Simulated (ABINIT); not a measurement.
# CaF2 (Fluorite): making up for missing bands

Wanted: gap and time of CaF2 (Fluorite) with truncated and completed band sums.

Main program and level: ABINIT 10.8.3; PBE and many-body steps on it, plane waves.

### Step 1. The starting structure

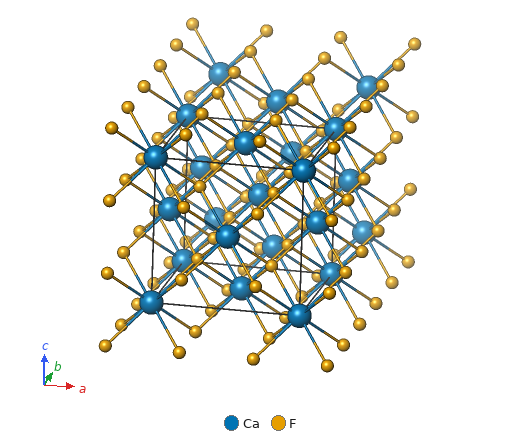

The starting structure, seen slightly off an axis (calcium blue, fluorine orange). 1×2×1 cells are drawn. This picture shows the conventional cell, with its axes. Some periodic images of atoms are drawn too.

The cell and positions come from the Crystallography Open Database and are kept as given unless a step says otherwise.

### Step 2. Empty states on the mesh, 6×6×6 mesh, 141 bands

This step: ABINIT 10.8.3; DFT, PBE, plane waves, norm-conserving pseudopotentials.

The sums over transitions need many empty states on a uniform mesh; this step solves for them.

run.abi reads:

```
acell 3*1.0 Angstrom
rprim 
  -0.000000000000 2.731000000000 2.731000000000
  2.731000000000 0.000000000000 2.731000000000
  2.731000000000 2.731000000000 -0.000000000000
ntypat 2
znucl 20 9
natom 3
typat 1 2 2
xred 
  0.000000000000 0.000000000000 0.000000000000
  0.250000000000 0.250000000000 0.250000000000
  0.750000000000 0.750000000000 0.750000000000
pp_dirpath "pseudos"
pseudos "Ca.upf, F.upf"
ecut 36
ngkpt 6 6 6
nshiftk 1
shiftk 0 0 0
kptopt 1
chksymbreak 0
irdden 1
istwfk *1
nband 141
prtvol 0
optdriver 6
gwr_task "HDIAGO"
paral_kgb 0
occopt 1
indata_prefix "in"
outdata_prefix "out"
tmpdata_prefix "tmp"
```

Command:

```bash
> OMP_NUM_THREADS=1 mpirun -n 8 abinit run.abi > log
```

The program printed:

```text
.Version 10.8.3 of ABINIT. v10.8.2 released Aug 2026.

 Symmetries : space group Fm -3 m (#225); Bravais cF (face-center cubic)
[... echo of the input left out ...]
== DATASET  1 ==================================================================
-   mpi_nproc: 8, omp_nthreads: 1 (-1 if OMP is not activated)

--- !DatasetInfo
iteration_state: {dtset: 1, }
dimensions: {natom: 3, nkpt: 16, mband: 141, nsppol: 1, nspinor: 1, nspden: 1, mpw: 2874, }
cutoff_energies: {ecut:  36.0, pawecutdg:  -1.0, }
[...]
Indirect band gap semiconductor
 Fundamental gap:     7.332 (eV)
   VBM:     1.210 (eV) at k: [ 5.0000E-01,  5.0000E-01,  0.0000E+00]
   CBM:     8.542 (eV) at k: [ 0.0000E+00,  0.0000E+00,  0.0000E+00]
 Direct gap:         7.585 (eV) at k: [ 0.0000E+00,  0.0000E+00,  0.0000E+00]

== END DATASET(S) ==============================================================
================================================================================

 -outvars: echo values of variables after computation  --------
           etotal      0.0000000000E+00
            nband         141
             nkpt          16
          spgroup         225
 [... the other variables as echoed above ...]

 Calculation completed.
```

Elapsed: 45 s, on 8 MPI ranks of Intel Xeon Platinum 8259CL at 2.50GHz (Skylake/Cascade Lake), shared host; peak memory 4 GiB.

Numbers from this step:

```yaml
gap: 7.332 eV
k_of_the_valence_top: 0.5, 0.5, 0
k_of_the_conduction_bottom: 0, 0, 0
least_direct_gap: 7.585 eV
k_points_computed: 16
lowest_point_of_the_top_converged_band_above_the_valence_top: 111.6857 eV
```

On this mesh the gap is 7.332 eV.

The density comes from a self-consistent run that is not shown.

### Step 3. Screening, 6×6×6 mesh, 133 bands, screening to 190.5 eV

The RPA dielectric matrix is built and inverted for each q.

This step: RPA screening on PBE, plane waves, norm-conserving pseudopotentials.

Edit run.abi of step 2 so:

```diff
@@ -21,10 +21,11 @@
 chksymbreak 0
-irdden 1
 istwfk *1
-nband 141
-prtvol 0
-optdriver 6
-gwr_task "HDIAGO"
-paral_kgb 0
 occopt 1
+irdwfk 1
+optdriver 3
+nband 133
+ecuteps 7
+inclvkb 2
+awtr 1
+symchi 1
 indata_prefix "in"
```

The program printed:

```text
.Version 10.8.3 of ABINIT. v10.8.2 released Aug 2026.

 Symmetries : space group Fm -3 m (#225); Bravais cF (face-center cubic)
[... echo of the input left out ...]
== DATASET  1 ==================================================================
-   mpi_nproc: 8, omp_nthreads: 1 (-1 if OMP is not activated)

--- !DatasetInfo
iteration_state: {dtset: 1, }
dimensions: {natom: 3, nkpt: 16, mband: 133, nsppol: 1, nspinor: 1, nspden: 1, mpw: 2874, }
cutoff_energies: {ecut:  36.0, pawecutdg:  -1.0, }
electrons: {nelect:   2.40000000E+01, charge:   0.00000000E+00, occopt:   1.00000000E+00, tsmear:   1.00000000E-02, }

 SCREENING: Calculation of the susceptibility and dielectric matrices

 Based on a program developped by R.W. Godby, V. Olevano, G. Onida, and L. Reining.
 Incorporated in ABINIT by V. Olevano, G.-M. Rignanese, and M. Torrent.
.Using double precision arithmetic ; gwpc =  8

[... cell and pseudopotentials left out ...]
--------------------------------------------------------------------------------

 ==== K-mesh for the wavefunctions ====
 Number of points in the irreducible wedge :    16
[... list of points left out ...]
 Together with 48 symmetry operations and time-reversal symmetry
 yields   216 points in the full Brillouin Zone.

 ==== Q-mesh for the screening function ====
 Number of points in the irreducible wedge :    16
[... list of points left out ...]
 Together with 48 symmetry operations and time-reversal symmetry
 yields   216 points in the full Brillouin Zone.

 setmesh: FFT mesh size selected  =    30x   30x   30
          total number of points  =        27000

 vcoul_init : cutoff-mode = AUXILIARY_FUNCTION
 q-points for optical limit:   1
     1)      0.000010    0.000020    0.000030

- screening: taking advantage of time-reversal symmetry
- Maximum band index for partially occupied states nbvw = 12
- Remaining bands to be divided among processors   nbcw = 121
- Number of bands treated by each node ~15

 Number of electrons calculated from density =   24.0000; Expected =   24.0000
 average of density, n =  0.087301
 r_s =    1.3984
 omega_plasma =   28.5013 [eV]

 calculating chi0 at frequencies [eV] :
  1    0.000000E+00    0.000000E+00
  2    0.000000E+00    2.850135E+01

--------------------------------------------------------------------------------
  q-point number  1        q = ( 0.000000, 0.000000, 0.000000) [r.l.u.]
--------------------------------------------------------------------------------
[... chi0 elements left out ...]
 For q-point:  0.000010 0.000020 0.000030
  dielectric constant =   2.1793
  dielectric constant without local fields =   2.3639

  Average fulfillment of the sum rule on Im[epsilon] for q-point    1 :     68.27  [%]
[... wings left out ...]
  q-point number  2        q = ( 0.166667, 0.000000, 0.000000) [r.l.u.]
--------------------------------------------------------------------------------
[... chi0 elements left out ...]
  Average fulfillment of the sum rule on Im[epsilon] for q-point    2 :     79.61  [%]

 [... 14 further q-points ...]
```

The job ended after 4.2 min (8 MPI ranks; peak memory 2.6 GiB; 34 min of CPU time).

This step gave:

| Quantity | Value |
| --- | --- |
| ε∞ with local fields, on this mesh, along the program's q direction | 2.179 |
| the same without local fields | 2.364 |
| plasma frequency | 28.50 eV |
| plane waves in the screening matrix | 259 |

Local fields lower ε∞ by 8 %.

### Step 4. 133 bands

The self-energy is evaluated for the states that the input lists, and the levels follow from it, in one-shot runs by the linearised quasiparticle equation.

This step: G0W0 on PBE, plane waves, norm-conserving pseudopotentials.

Edit run.abi of step 3 so:

```diff
@@ -24,8 +24,17 @@
 irdwfk 1
-optdriver 3
+optdriver 4
 nband 133
+gwcalctyp 0
+ecutsigx 36
+symsigma 1
+nkptgw 2
+kptgw 
+  0.5000000000 0.5000000000 0.0000000000
+  0.0000000000 0.0000000000 0.0000000000
+bdgw 
+  10 14
+  10 15
 ecuteps 7
-inclvkb 2
-awtr 1
-symchi 1
+irdscr 1
+ppmodel 1
 indata_prefix "in"
```

The program printed:

```text
.Version 10.8.3 of ABINIT. v10.8.2 released Aug 2026.

 Symmetries : space group Fm -3 m (#225); Bravais cF (face-center cubic)
[... echo of the input left out ...]
== DATASET  1 ==================================================================
-   mpi_nproc: 8, omp_nthreads: 1 (-1 if OMP is not activated)

--- !DatasetInfo
iteration_state: {dtset: 1, }
dimensions: {natom: 3, nkpt: 16, mband: 133, nsppol: 1, nspinor: 1, nspden: 1, mpw: 2874, }
cutoff_energies: {ecut:  36.0, pawecutdg:  -1.0, }
electrons: {nelect:   2.40000000E+01, charge:   0.00000000E+00, occopt:   1.00000000E+00, tsmear:   1.00000000E-02, }

 SIGMA: Calculation of the GW corrections

 Based on a program developped by R.W. Godby, V. Olevano, G. Onida, and L. Reining.
 Incorporated in ABINIT by V. Olevano, G.-M. Rignanese, and M. Torrent.
.Using double precision arithmetic ; gwpc =  8

[... cell and pseudopotentials left out ...]
--------------------------------------------------------------------------------

 ==== K-mesh for the wavefunctions ====
 Number of points in the irreducible wedge :    16
[... list of points left out ...]
 Together with 48 symmetry operations and time-reversal symmetry
 yields   216 points in the full Brillouin Zone.

 ==== Q-mesh for screening function ====
 Number of points in the irreducible wedge :    16
[... list of points left out ...]
 Together with 48 symmetry operations and time-reversal symmetry
 yields   216 points in the full Brillouin Zone.

 vcoul_init : cutoff-mode = AUXILIARY_FUNCTION
 q-points for optical limit:   1
     1)      0.000010    0.000020    0.000030
 setmesh: FFT mesh size selected  =    40x   40x   40
          total number of points  =        64000

 Number of electrons calculated from density =   24.0000; Expected =   24.0000
 average of density, n =  0.087301
 r_s =    1.3984
 omega_plasma =   28.5013 [eV]

 === KS Band Gaps ===
  >>>> For spin  1
   Minimum direct gap =   7.5850 [eV], located at k-point      :   0.0000  0.0000  0.0000
   Fundamental gap    =   7.3322 [eV], Top of valence bands at :   0.5000  0.5000  0.0000
                                       Bottom of conduction at :   0.0000  0.0000  0.0000
 SIGMA fundamental parameters:
 PLASMON POLE MODEL  1
 number of plane-waves for SigmaX                 2741
 number of plane-waves for SigmaC and W            259
 number of plane-waves for wavefunctions          2741
 number of bands                                   133
 number of independent spin polarizations            1
 number of spinorial components                      1
 number of k-points in IBZ                          16
 number of q-points in IBZ                          16
 number of symmetry operations                      48
 number of k-points in BZ                          216
 number of q-points in BZ                          216
 number of frequencies for dSigma/dE                 9
 frequency step for dSigma/dE [eV]                0.25
 number of omega for Sigma on real axis              0
 max omega for Sigma on real axis  [eV]           0.00
 zcut for avoiding poles [eV]                     0.10

 EPSILON^-1 parameters (SCR file):
 dimension of the eps^-1 matrix on file            259
 dimension of the eps^-1 matrix used               259
 number of plane-waves for wavefunctions          2741
 number of bands                                   133
 number of q-points in IBZ                          16
 number of frequencies                               2
 number of real frequencies                          1
 number of imag frequencies                          1

 matrix elements of self-energy operator (all in [eV])

 Perturbative Calculation

--- !SelfEnergy_ee
iteration_state: {dtset: 1, }
kpoint     : [   0.500,    0.500,    0.000, ]
spin       : 1
KS_gap     :    8.145
QP_gap     :   12.498
Delta_QP_KS:    4.353
data: !SigmaeeData |
     Band     E0 <VxcDFT>   SigX SigC(E0)      Z dSigC/dE  Sig(E)    E-E0       E
       10   0.851 -22.573 -30.137   4.972   0.814  -0.228 -24.684  -2.112  -1.261
       11   0.851 -22.573 -30.137   4.972   0.814  -0.228 -24.684  -2.112  -1.261
       12   1.210 -23.182 -30.767   5.057   0.814  -0.229 -25.239  -2.057  -0.848
       13   9.354 -13.312  -7.386  -3.307   0.877  -0.141 -11.016   2.296  11.650
       14  10.751 -15.901  -8.408  -3.915   0.873  -0.146 -12.779   3.122  13.873

--- !SelfEnergy_ee
iteration_state: {dtset: 1, }
kpoint     : [   0.000,    0.000,    0.000, ]
spin       : 1
KS_gap     :    7.585
QP_gap     :   10.623
Delta_QP_KS:    3.038
data: !SigmaeeData |
     Band     E0 <VxcDFT>   SigX SigC(E0)      Z dSigC/dE  Sig(E)    E-E0       E
       10   0.957 -22.744 -30.353   4.999   0.814  -0.228 -24.870  -2.126  -1.169
       11   0.957 -22.744 -30.353   4.999   0.814  -0.228 -24.870  -2.126  -1.169
       12   0.957 -22.744 -30.353   4.999   0.814  -0.228 -24.870  -2.126  -1.169
       13   8.542  -9.286  -5.120  -3.141   0.890  -0.124  -8.373   0.912   9.454
       14  10.399 -14.763  -7.265  -3.970   0.875  -0.143 -11.677   3.086  13.485
       15  10.399 -14.763  -7.265  -3.970   0.875  -0.143 -11.677   3.086  13.485

== END DATASET(S) ==============================================================
================================================================================

 -outvars: echo values of variables after computation  --------
           etotal      0.0000000000E+00
            nband         133
             nkpt          16
          spgroup         225
 [... the other variables as echoed above ...]

 Calculation completed.
```

The job ended after 25 s (8 MPI ranks; peak memory 2.5 GiB).

Numbers from this step:

```
G0W0 gap on the points computed              : 10.30 eV
starting gap on the mesh                     : 7.332 eV
k of the valence top                         : 0.5, 0.5, 0
k of the conduction bottom                   : 0, 0, 0
Z at the valence top                         : 0.814
Z at the conduction bottom                   : 0.89
least direct G0W0 gap on the computed points : 10.62 eV
```

The gap on the mesh goes from 7.33 eV to 10.30 eV, a correction of +2.97 eV.

### Step 5. Screening, 6×6×6 mesh, 22 bands, screening to 190.5 eV

This step: RPA screening on PBE, plane waves, norm-conserving pseudopotentials.

Edit run.abi of step 4 so:

```diff
@@ -24,17 +24,8 @@
 irdwfk 1
-optdriver 4
-nband 133
-gwcalctyp 0
-ecutsigx 36
-symsigma 1
-nkptgw 2
-kptgw 
-  0.5000000000 0.5000000000 0.0000000000
-  0.0000000000 0.0000000000 0.0000000000
-bdgw 
-  10 14
-  10 15
+optdriver 3
+nband 22
 ecuteps 7
-irdscr 1
-ppmodel 1
+inclvkb 2
+awtr 1
+symchi 1
 indata_prefix "in"
```

The program printed:

```text
.Version 10.8.3 of ABINIT. v10.8.2 released Aug 2026.

 Symmetries : space group Fm -3 m (#225); Bravais cF (face-center cubic)
[... echo of the input left out ...]
== DATASET  1 ==================================================================
-   mpi_nproc: 8, omp_nthreads: 1 (-1 if OMP is not activated)

--- !DatasetInfo
iteration_state: {dtset: 1, }
dimensions: {natom: 3, nkpt: 16, mband: 22, nsppol: 1, nspinor: 1, nspden: 1, mpw: 2874, }
cutoff_energies: {ecut:  36.0, pawecutdg:  -1.0, }
electrons: {nelect:   2.40000000E+01, charge:   0.00000000E+00, occopt:   1.00000000E+00, tsmear:   1.00000000E-02, }

 SCREENING: Calculation of the susceptibility and dielectric matrices

 Based on a program developped by R.W. Godby, V. Olevano, G. Onida, and L. Reining.
 Incorporated in ABINIT by V. Olevano, G.-M. Rignanese, and M. Torrent.
.Using double precision arithmetic ; gwpc =  8

[... cell and pseudopotentials left out ...]
--------------------------------------------------------------------------------

 ==== K-mesh for the wavefunctions ====
 Number of points in the irreducible wedge :    16
[... list of points left out ...]
 Together with 48 symmetry operations and time-reversal symmetry
 yields   216 points in the full Brillouin Zone.

 ==== Q-mesh for the screening function ====
 Number of points in the irreducible wedge :    16
[... list of points left out ...]
 Together with 48 symmetry operations and time-reversal symmetry
 yields   216 points in the full Brillouin Zone.

 setmesh: FFT mesh size selected  =    30x   30x   30
          total number of points  =        27000

 vcoul_init : cutoff-mode = AUXILIARY_FUNCTION
 q-points for optical limit:   1
     1)      0.000010    0.000020    0.000030

- screening: taking advantage of time-reversal symmetry
- Maximum band index for partially occupied states nbvw = 12
- Remaining bands to be divided among processors   nbcw = 10
- Number of bands treated by each node ~1

 Number of electrons calculated from density =   24.0000; Expected =   24.0000
 average of density, n =  0.087301
 r_s =    1.3984
 omega_plasma =   28.5013 [eV]

 calculating chi0 at frequencies [eV] :
  1    0.000000E+00    0.000000E+00
  2    0.000000E+00    2.850135E+01

--------------------------------------------------------------------------------
  q-point number  1        q = ( 0.000000, 0.000000, 0.000000) [r.l.u.]
--------------------------------------------------------------------------------
[... chi0 elements left out ...]
 For q-point:  0.000010 0.000020 0.000030
  dielectric constant =   1.9849
  dielectric constant without local fields =   2.1138

  Average fulfillment of the sum rule on Im[epsilon] for q-point    1 :     14.42  [%]
[... wings left out ...]
  q-point number  2        q = ( 0.166667, 0.000000, 0.000000) [r.l.u.]
--------------------------------------------------------------------------------
[... chi0 elements left out ...]
  Average fulfillment of the sum rule on Im[epsilon] for q-point    2 :     33.57  [%]

 [... 14 further q-points ...]
```

The job ended after 27 s (8 MPI ranks; peak memory 1.7 GiB).

This step gave:

```yaml
eps_infinity_with_local_fields_on_this_mesh_along_the_program_s_q_direction: 1.985
the_same_without_local_fields: 2.114
plasma_frequency: 28.50 eV
plane_waves_in_the_screening_matrix: 259
```

(Part 1 of 2 ends here.)

[Paths, hosts, dates, memory and timing lines, banners, echoed tables and standing remarks are left out of the program output.]

[Logs are printed without paths, hosts, clocks, repeated set-up lines and the standing remarks that a program may print on its own settings, such as how far it seeks lower states.]

[Runs of the session that timed out or met a known fault of the program may be left out.]

[Hosts, paths, dates, database ids (printed as entryN), source tags and the programs' standing remarks are cut or masked in the printed files.]

[G0W0 gaps are taken among the corrected bands and points alone; a level outside them can change the order at an edge.]

[Where the unnamed code stands beside ABINIT at settings called matched, ABINIT's density can come from a denser mesh and the files from another edition; pairs whose starting gaps differed by over 0.03 eV were left out, so agreement reads better than it is.]
